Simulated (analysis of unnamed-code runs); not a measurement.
# Polaron hop: hole on Cl in Na₂MgCl₄

In Na₂MgCl₄ (Pbam) one electron was removed, and the hole traps itself on a Cl atom with the lattice distorted round it. The picture follows the energy (PBEsol+U, 84 atoms) while all atoms move in a straight line from the structure with the hole on one atom to that with it on another, 3.5 Å away, keeping the lowest state found at each point.

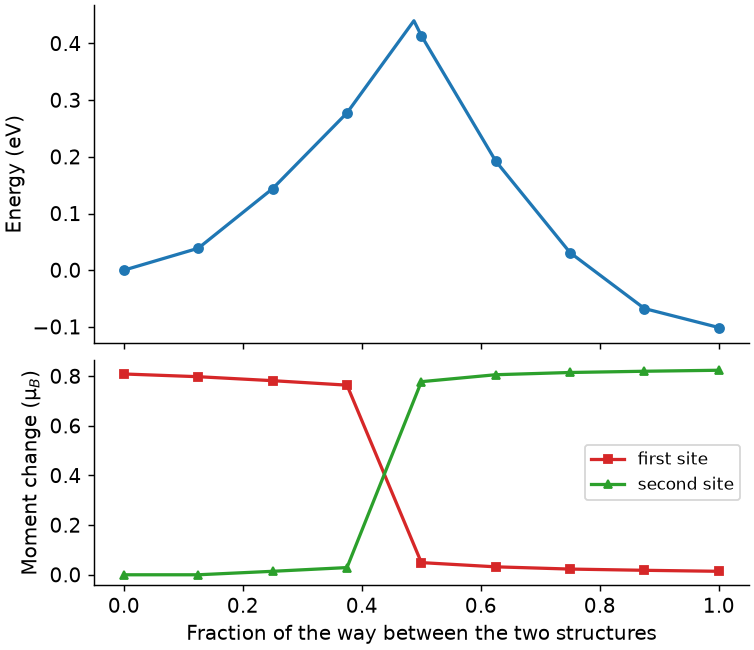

The energy rises to about 0.44 eV, where the state with the hole on the first atom crosses that with it on the second, 0.49 of the way along and the end lies 0.10 eV below the start. At the start the hole sits on the first Cl atom, whose moment differs from that in the host by 0.81 μB; at the end it sits on the second. The straight line between the structures isn't the lowest path, and only a few of its points were run, so this is a rough figure for the barrier. Both the trapping and the barrier depend on the U that was chosen. A hole shared by two neighbouring anions wasn't compared. Whether Na₂MgCl₄ takes this structure at room conditions isn't tested here.

Unless a measurement is named, the values are calculated.

Measured cost of this study's runs, whether or not they are used above (Na2MgCl4, 84 atoms, k-mesh 1×1×1, cutoff 420 eV), all on 8 threads of Arm Neoverse V2, shared host:

| run | level | charge | runs | wall time |
| --- | --- | --- | --- | --- |
| relaxation of atoms | PBEsol+U | 0 | 1 | 37 s |
| relaxation of atoms | PBEsol+U, spin-polarised | +1 | 2 | 3.6 to 14 min each |
| SCF, from a saved state | PBEsol+U, spin-polarised | +1 | 10 | 36 s to 12 min each |
| SCF | PBEsol+U, spin-polarised | +1 | 1 | 43 s |

Each time is that of one step. Some steps read the files of earlier runs, which need not all be listed here.
